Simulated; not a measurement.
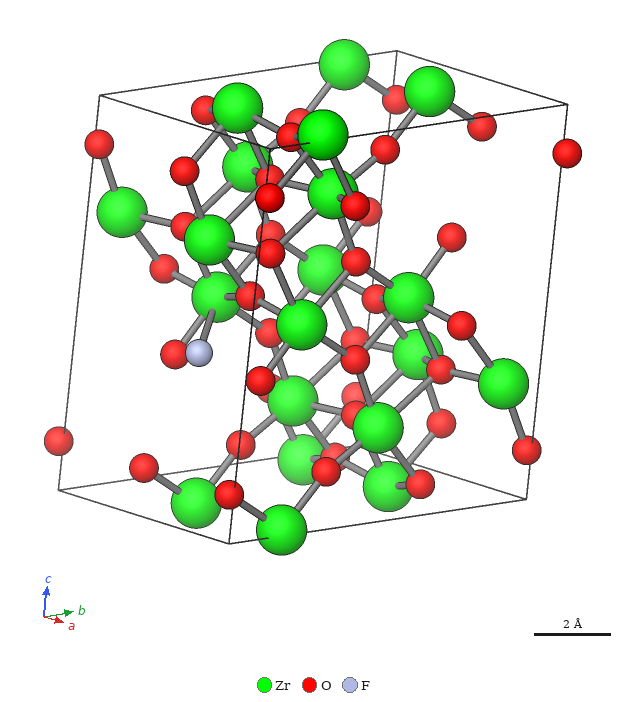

The input geometry (ball-and-stick view of the cell of the calculation, seen at an oblique angle). An atom can appear more than once, as a periodic image.

Geometry relaxation of Zr16O32F (part 1 of 3)

- system: Zr16O32F (defect cell, 49 atoms in the cell)
- method: DFT PBE, scalar-relativistic, plane waves, PAW, spin-polarised

The structure derives from a Materials Project entry.

### The input
```yaml
crystal:
  lattice:
    - [1.0e-06, -7.971116, 1.0e-06]
    - [-4.558642, -1.992779, -6.744352]
    - [8.711377, -1.992779, -6.744352]
  atoms:
    - { symbol: Zr, position: [0.052937, 0.793103, 0.995148] }
    - { symbol: Zr, position: [0.2991735789, 0.2930060986, 0.4965678206] }
    - { symbol: Zr, position: [0.552937, 0.793103, 0.995148] }
    - { symbol: Zr, position: [0.8007135356, 0.2903078391, 0.4949077299] }
    - { symbol: Zr, position: [0.196988, 0.413259, 0.798789] }
    - { symbol: Zr, position: [0.4452100858, 0.9117971151, 0.3014384321] }
    - { symbol: Zr, position: [0.696988, 0.413259, 0.798789] }
    - { symbol: Zr, position: [0.9508316575, 0.9103845917, 0.296028034] }
    - { symbol: Zr, position: [0.053012, 0.086741, 0.701211] }
    - { symbol: Zr, position: [0.303012, 0.586741, 0.201211] }
    - { symbol: Zr, position: [0.5565789829, 0.0917795324, 0.6990060821] }
    - { symbol: Zr, position: [0.803012, 0.586741, 0.201211] }
    - { symbol: Zr, position: [0.197063, 0.706897, 0.504852] }
    - { symbol: Zr, position: [0.447063, 0.206897, 0.004852] }
    - { symbol: Zr, position: [0.7006552304, 0.7062592142, 0.5032090015] }
    - { symbol: Zr, position: [0.947063, 0.206897, 0.004852] }
    - { symbol: O, position: [0.219528, 0.501948, 0.619941] }
    - { symbol: O, position: [0.469528, 0.001948, 0.119941] }
    - { symbol: O, position: [0.719528, 0.501948, 0.619941] }
    - { symbol: O, position: [0.969528, 0.001948, 0.119941] }
    - { symbol: O, position: [0.052313, 0.251296, 0.539452] }
    - { symbol: O, position: [0.302313, 0.751296, 0.039452] }
    - { symbol: O, position: [0.5573752455, 0.2501732785, 0.5390829132], spin: 0.5 }
    - { symbol: O, position: [0.802313, 0.751296, 0.039452] }
    - { symbol: O, position: [0.126137, 0.617897, 0.877556] }
    - { symbol: O, position: [0.3714783486, 0.1265556864, 0.3800442578], spin: 0.5 }
    - { symbol: O, position: [0.626137, 0.617897, 0.877556] }
    - { symbol: O, position: [0.8752834692, 0.1254247522, 0.3814701818], spin: 0.5 }
    - { symbol: O, position: [0.036492, 0.666777, 0.187255] }
    - { symbol: O, position: [0.536492, 0.666777, 0.187255] }
    - { symbol: O, position: [0.286492, 0.166777, 0.687255] }
    - { symbol: O, position: [0.786492, 0.166777, 0.687255] }
    - { symbol: O, position: [0.213508, 0.833223, 0.312745] }
    - { symbol: O, position: [0.7141184162, 0.8340005498, 0.308501175], spin: 0.5 }
    - { symbol: O, position: [0.463508, 0.333223, 0.812745] }
    - { symbol: O, position: [0.963508, 0.333223, 0.812745] }
    - { symbol: O, position: [0.123863, 0.882103, 0.622444] }
    - { symbol: O, position: [0.373863, 0.382103, 0.122444] }
    - { symbol: O, position: [0.6185182513, 0.881588734, 0.6246466755] }
    - { symbol: O, position: [0.873863, 0.382103, 0.122444] }
    - { symbol: O, position: [0.197687, 0.248704, 0.960548] }
    - { symbol: O, position: [0.447687, 0.748704, 0.460548] }
    - { symbol: O, position: [0.697687, 0.248704, 0.960548] }
    - { symbol: O, position: [0.947687, 0.748704, 0.460548] }
    - { symbol: O, position: [0.030472, 0.998052, 0.880059] }
    - { symbol: O, position: [0.280472, 0.498052, 0.380059] }
    - { symbol: O, position: [0.530472, 0.998052, 0.880059] }
    - { symbol: O, position: [0.780472, 0.498052, 0.380059] }
    - { symbol: F, position: [0.5785769769, 0.0831340672, 0.4167346943], spin: 0.5 }
magnetization:
  spin_polarized: true
basis:
  ecutwfc: 420
  fft_grid_basis: typed
kpoints:
  mp_grid: { grid: [2, 2, 1] }
hamiltonian:
  xc: pbe
  pseudopotentials: { kind: paw }
scf:
  occupations: { method: gaussian, width: 0.05 }
output:
  forces: true
  stress: false
  eigenvalues: false
  bader: false
  write_density: false
  volumetric_format: npy
  populations: true
relax:
  adjacent_minimum: "off"
  max_steps: 30
  f_tol: 0.05
```

Launched with:
```bash
dft run input.yaml --threads 4 --pin off --max-ram 10240MiB --backend cpu --events-out ev --progress --plain --runs-dir out
```

### Output
```
settings of this run that can trade accuracy for cost: output.eigenvalues: false. Do not mix this run's numbers with those of runs without the same settings; the input reference describes each key
Engine: dft, x86_64-unknown-linux-gnu
Pseudopotentials: kind: paw
Pseudopotential: Zr, paw, valence charge 12, recommended cutoff 420 eV (normal), Zr.paw
Pseudopotential: O, paw, valence charge 6, recommended cutoff 420 eV (normal), O.paw
Pseudopotential: F, paw, valence charge 7, recommended cutoff 420 eV (normal), F.paw
Functional definition: PBE
  parameter kappa = 0.804
  parameter beta = 0.06672455060314922
  exchange = pbe_x(kappa = kappa, mu = beta*pi^2/3)
  correlation = pbe_c(beta = beta)
Crystal: 49 atoms, lattice volume = 713.396 Å³
Basis set: ecut = 420 eV, 13895 PW (Γ), exchange–correlation on 108×120×150 points (8 copies of the dense FFT grid, shifted against one another)
Bands: 246, of which v1, the nominal top of the filled ones, is band 196 counted from 1 (195 counted from 0)
Symmetry: 1 space group operations
Space group: P1 (ITA 1), of the structure as read, at distance tolerance 8.9e-5 Å
Magnetic group: BNS 1.1 (UNI 1), of the structure as read, at distance tolerance 8.9e-5 Å
k-points: 4
Non-local potential: Zr, projectors of the file, l = 0: 3, l = 1: 2, l = 2: 2, l = 3: 2
Non-local potential: O, projectors of the file, l = 0: 2, l = 1: 2, l = 2: 1
Non-local potential: F, projectors of the file, l = 0: 2, l = 1: 2, l = 2: 1
PAW form: soft (Blöchl's): semilocal exchange-correlation on the pseudo side does not see the compensation charge
PAW one-centre angular grid: Zr, 590 points (default); XC on 64 Gauss nodes
PAW one-centre angular grid: O, 110 points (default); XC on 64 Gauss nodes
PAW one-centre angular grid: F, 110 points (default); XC on 64 Gauss nodes
Initial density: superposition of atomic densities (chi_scale 0.1, normalization cell, long waves kept (reshape's long-wave potential 0.59 eV rms))
Starting moments: Σ|m| = 2.5 μB on 5 of 49 sites
Initial wavefunctions: pseudopotential atomic-orbital guess
Functional: x = pbe(κ = 0.804, μ = 0.2195149727645171), c = pbe(β = 0.06672455060314922)
SCF iter   1: F=—  HF=-85939.351806 eV  |F-HF|=—  |Δ(HF+E_count)|=         —  Δρ=8.91e-2 (↑8.91e-2 ↓7.67e-2)  dr2=3.75e2  dr2_m=7.10e-1  M=0.661 μB ∫|m|=1.060 μB  β_m=0.30  ethr=3.10e-3  ⟨swp⟩=5.6  Hψ=7366  notcnv=0  defer=76
Mixer restart at iter 1: flushing history
preconditioner: auto → Kerker (q_TF=auto, 2.468 Å⁻¹)  [metal: Δε(μ)=0.003 eV  Ē_g=11.060 eV  σ=0.050 eV  W_gap=0.04  n_scr=178 (ndim 8)  ℏωp=22.5 eV  f_vac=0.047  D(μ)=50.26/eV (n_scr^D=554)]
spin=Collinear: Kerker preconditioning applied to the charge; magnetization (m = ρ↑ − ρ↓) channel mixes plain (no charge-response kernel on spin).
SCF iter   2: F=—  HF=-85979.398304 eV  |F-HF|=—  |Δ(HF+E_count)|=    4.00e1  Δρ=2.96e-2 (↑2.96e-2 ↓2.84e-2)  dr2=4.31e1  dr2_m=3.87e-1  M=0.037 μB ∫|m|=0.821 μB  β_m=0.32  ethr=3.10e-3  ⟨swp⟩=6.2  Hψ=7274  notcnv=0  defer=318
preconditioner: auto → Resta (q_TF=auto, 2.468 Å⁻¹)  ε∞=5.2  [insulator: Δε(μ)=0.107 eV  Ē_g=10.921 eV  σ=0.050 eV  W_gap=0.87  n_scr=178 (ndim 8)  ℏωp=22.5 eV  f_vac=0.047  D(μ)=2.54/eV (n_scr^D=4)  ε∞_Penn≈5.2]
spin=Collinear: Resta preconditioning applied to the charge; magnetization (m = ρ↑ − ρ↓) channel mixes plain (no charge-response kernel on spin).
SCF iter   3: F=—  HF=-85977.259186 eV  |F-HF|=—  |Δ(HF+E_count)|=    2.14e0  Δρ=2.21e-2 (↑2.21e-2 ↓2.10e-2)  dr2=1.32e1  dr2_m=6.36e-1  M=0.919 μB ∫|m|=1.132 μB  β_m=0.51  ethr=3.10e-3  ⟨swp⟩=4.5  Hψ=3774  notcnv=0  defer=313
SCF iter   4: F=—  HF=-85984.277886 eV  |F-HF|=—  |Δ(HF+E_count)|=    7.02e0  Δρ=7.94e-3 (↑7.26e-3 ↓7.94e-3)  dr2=2.26e0  dr2_m=3.90e-2  M=1.000 μB ∫|m|=1.151 μB  β_m=0.55  ethr=3.10e-3  ⟨swp⟩=2.6  Hψ=3385  notcnv=0  defer=340
SCF iter   5: F=—  HF=-85985.341089 eV  |F-HF|=—  |Δ(HF+E_count)|=    1.06e0  Δρ=5.21e-3 (↑5.21e-3 ↓4.54e-3)  dr2=4.36e-1  dr2_m=6.47e-2  M=1.000 μB ∫|m|=1.117 μB  β_m=0.78  ethr=5.77e-4  ⟨swp⟩=5.0  Hψ=3185  notcnv=0  defer=343
SCF iter   6: F=—  HF=-85985.450844 eV  |F-HF|=—  |Δ(HF+E_count)|=   1.10e-1  Δρ=2.17e-3 (↑1.88e-3 ↓2.17e-3)  dr2=1.20e-1  dr2_m=4.97e-3  M=1.000 μB ∫|m|=1.100 μB  β_m=0.76  ethr=1.11e-4  ⟨swp⟩=3.9  Hψ=3442  notcnv=0  defer=347
SCF iter   7: F=—  HF=-85985.466744 eV  |F-HF|=—  |Δ(HF+E_count)|=         —  Δρ=1.06e-3 (↑1.05e-3 ↓1.06e-3)  dr2=3.15e-2  dr2_m=3.44e-4  M=1.000 μB ∫|m|=1.098 μB  β_m=0.76  ethr=3.06e-5  ⟨swp⟩=2.9  Hψ=3052  notcnv=0  defer=341
SCF iter   8: F=—  HF=-85985.477073 eV  |F-HF|=—  |Δ(HF+E_count)|=   1.03e-2  Δρ=5.83e-4 (↑4.69e-4 ↓5.83e-4)  dr2=6.65e-3  dr2_m=2.41e-4  M=1.000 μB ∫|m|=1.098 μB  β_m=0.72  ethr=8.05e-6  ⟨swp⟩=2.0  Hψ=2981  notcnv=0  defer=340
SCF iter   9: F=—  HF=-85985.478981 eV  |F-HF|=—  |Δ(HF+E_count)|=   1.91e-3  Δρ=2.71e-4 (↑2.24e-4 ↓2.71e-4)  dr2=1.72e-3  dr2_m=9.63e-5  M=1.000 μB ∫|m|=1.098 μB  β_m=0.85  ethr=1.70e-6  ⟨swp⟩=2.0  Hψ=2914  notcnv=0  defer=340
SCF iter  10: F=—  HF=-85985.481611 eV  |F-HF|=—  |Δ(HF+E_count)|=   2.63e-3  Δρ=1.91e-4 (↑1.91e-4 ↓1.61e-4)  dr2=7.14e-4  dr2_m=3.62e-5  M=1.000 μB ∫|m|=1.099 μB  β_m=0.70  ethr=4.39e-7  ⟨swp⟩=2.2  Hψ=3029  notcnv=0  defer=340
SCF iter  11: F=—  HF=-85985.481983 eV  |F-HF|=—  |Δ(HF+E_count)|=   3.72e-4  Δρ=1.05e-4 (↑1.05e-4 ↓5.93e-5)  dr2=1.33e-4  dr2_m=7.76e-6  M=1.000 μB ∫|m|=1.099 μB  β_m=0.63  ethr=1.83e-7  ⟨swp⟩=2.0  Hψ=3020  notcnv=0  defer=340
SCF iter  12: F=-85985.482061 eV  HF=-85985.482055 eV  |F-HF|=5.98e-6  |Δ(HF+E_count)|=   7.18e-5  Δρ=3.88e-5 (↑3.53e-5 ↓3.88e-5)  dr2=3.26e-5  dr2_m=1.29e-6  M=1.000 μB ∫|m|=1.099 μB  ethr=1.60e-8  ⟨swp⟩=2.0  Hψ=6293  notcnv=0
SCF 1 converged in 12 iterations: F = -85985.482061 eV  dr2 = 3.26e-5
  greatest PAW one-centre occupation: 0.995 electrons in one spin orbital (limit 2), on the Zr atom at site 9 (counted from 0), in its partial waves of l = 0
relax step   1: F+E_penalty+E_count = -85985.48206052 eV  Δ(F+E_penalty+E_count) = +0.000e0 eV  max|allowed force component| = 4.742e0 eV/Å  Δτ_max = 0.0000 Å  (12 SCF iters, dr2 threshold 6.25e-5 eV, accepted)
Initial density: handed on by an earlier stage of this run
Starting moments: Σ|m| = 2.5 μB on 5 of 49 sites; this step starts from the density that it was given
Initial wavefunctions: those handed on with the density
iter 1 solved again at ethr=9.17e-5 eV; its pass at ethr=3.10e-3 eV (dr2=3.58e-1 eV) is discarded
SCF iter   1: F=—  HF=-85986.940630 eV  |F-HF|=—  |Δ(HF+E_count)|=         —  Δρ=1.08e-2 (↑4.45e-3 ↓1.08e-2)  dr2=3.56e-1  dr2_m=2.57e-1  M=1.000 μB ∫|m|=1.143 μB  β_m=0.30  ethr=9.17e-5  ⟨swp⟩=1.5  Hψ=6777  notcnv=0  defer=339
preconditioner: auto → Resta (q_TF=auto, 2.468 Å⁻¹)  ε∞=3.5  [insulator: Δε(μ)=1.396 eV  Ē_g=16.500 eV  σ=0.050 eV  W_gap=1.00  n_scr=178 (ndim 8)  ℏωp=26.3 eV  f_vac=0.142  D(μ)=0.00/eV (n_scr^D=0)  ε∞_Penn≈3.5]
spin=Collinear: Resta preconditioning applied to the charge; magnetization (m = ρ↑ − ρ↓) channel mixes plain (no charge-response kernel on spin).
SCF iter   2: F=—  HF=-85987.037469 eV  |F-HF|=—  |Δ(HF+E_count)|=   9.68e-2  Δρ=7.63e-3 (↑3.25e-3 ↓7.63e-3)  dr2=1.50e-1  dr2_m=1.37e-1  M=1.000 μB ∫|m|=1.134 μB  β_m=0.62  ethr=9.09e-5  ⟨swp⟩=2.0  Hψ=3024  notcnv=0  defer=339
SCF iter   3: F=—  HF=-85987.149954 eV  |F-HF|=—  |Δ(HF+E_count)|=   1.12e-1  Δρ=1.29e-3 (↑1.10e-3 ↓1.29e-3)  dr2=2.41e-2  dr2_m=2.60e-3  M=1.000 μB ∫|m|=1.120 μB  β_m=0.58  ethr=3.83e-5  ⟨swp⟩=2.5  Hψ=3461  notcnv=0  defer=340
SCF iter   4: F=—  HF=-85987.148097 eV  |F-HF|=—  |Δ(HF+E_count)|=   1.86e-3  Δρ=3.55e-4 (↑3.55e-4 ↓3.46e-4)  dr2=1.64e-3  dr2_m=2.11e-4  M=1.000 μB ∫|m|=1.119 μB  β_m=0.64  ethr=6.16e-6  ⟨swp⟩=2.0  Hψ=3172  notcnv=0  defer=340
SCF iter   5: F=—  HF=-85987.148254 eV  |F-HF|=—  |Δ(HF+E_count)|=   1.57e-4  Δρ=1.30e-4 (↑1.30e-4 ↓1.17e-4)  dr2=2.64e-4  dr2_m=1.44e-5  M=1.000 μB ∫|m|=1.119 μB  β_m=0.64  ethr=4.20e-7  ⟨swp⟩=2.0  Hψ=3020  notcnv=0  defer=340
SCF iter   6: F=—  HF=-85987.148383 eV  |F-HF|=—  |Δ(HF+E_count)|=   1.28e-4  Δρ=5.66e-5 (↑3.56e-5 ↓5.66e-5)  dr2=3.90e-5  dr2_m=3.92e-6  M=1.000 μB ∫|m|=1.120 μB  β_m=0.76  ethr=6.76e-8  ⟨swp⟩=2.0  Hψ=3020  notcnv=0  defer=340
SCF iter   7: F=-85987.148400 eV  HF=-85987.148413 eV  |F-HF|=1.29e-5  |Δ(HF+E_count)|=   3.05e-5  Δρ=3.10e-5 (↑3.05e-5 ↓3.10e-5)  dr2=2.28e-5  dr2_m=3.27e-7  M=1.000 μB ∫|m|=1.120 μB  ethr=9.98e-9  ⟨swp⟩=1.0  Hψ=5024  notcnv=0
SCF 2 converged in 7 iterations: F = -85987.148400 eV  dr2 = 2.28e-5
relax step   2: F+E_penalty+E_count = -85987.14840035 eV  Δ(F+E_penalty+E_count) = -1.666e0 eV  max|allowed force component| = 2.590e0 eV/Å  Δτ_max = 0.1901 Å  (7 SCF iters, dr2 threshold 1.00e-4 eV, accepted)
[... from here on the SCF iterations and repeated set-up lines of each step are left out, up to the last step ...]
SCF 3 converged in 7 iterations: F = -85987.778148 eV  dr2 = 1.40e-5
relax step   3: F+E_penalty+E_count = -85987.77814817 eV  Δ(F+E_penalty+E_count) = -6.297e-1 eV  max|allowed force component| = 1.213e0 eV/Å  Δτ_max = 0.1947 Å  (7 SCF iters, dr2 threshold 1.00e-4 eV, accepted)
SCF 4 converged in 7 iterations: F = -85988.055732 eV  dr2 = 6.35e-6
relax step   4: F+E_penalty+E_count = -85988.05573198 eV  Δ(F+E_penalty+E_count) = -2.776e-1 eV  max|allowed force component| = 8.523e-1 eV/Å  Δτ_max = 0.2000 Å  (7 SCF iters, dr2 threshold 1.00e-4 eV, accepted)
SCF 5 converged in 7 iterations: F = -85988.267140 eV  dr2 = 2.19e-5
relax step   5: F+E_penalty+E_count = -85988.26713961 eV  Δ(F+E_penalty+E_count) = -2.114e-1 eV  max|allowed force component| = 3.652e-1 eV/Å  Δτ_max = 0.1977 Å  (7 SCF iters, dr2 threshold 1.00e-4 eV, accepted)
SCF 6 converged in 7 iterations: F = -85988.369418 eV  dr2 = 8.30e-6
relax step   6: F+E_penalty+E_count = -85988.36941778 eV  Δ(F+E_penalty+E_count) = -1.023e-1 eV  max|allowed force component| = 2.999e-1 eV/Å  Δτ_max = 0.1956 Å  (7 SCF iters, dr2 threshold 2.45e-5 eV, accepted)
SCF 7 converged in 8 iterations: F = -85988.440415 eV  dr2 = 5.77e-6
relax step   7: F+E_penalty+E_count = -85988.44041512 eV  Δ(F+E_penalty+E_count) = -7.100e-2 eV  max|allowed force component| = 1.847e-1 eV/Å  Δτ_max = 0.2000 Å  (8 SCF iters, dr2 threshold 1.65e-5 eV, accepted)
SCF 8 converged in 8 iterations: F = -85988.474971 eV  dr2 = 1.16e-6
```

Run time: the run behind this (49 atoms in its input) needed 3.1 min on 4 threads of Intel Xeon 6975P-C (Granite Rapids), with a peak memory of 3.7 GiB. The host was shared, and the program was a development build.
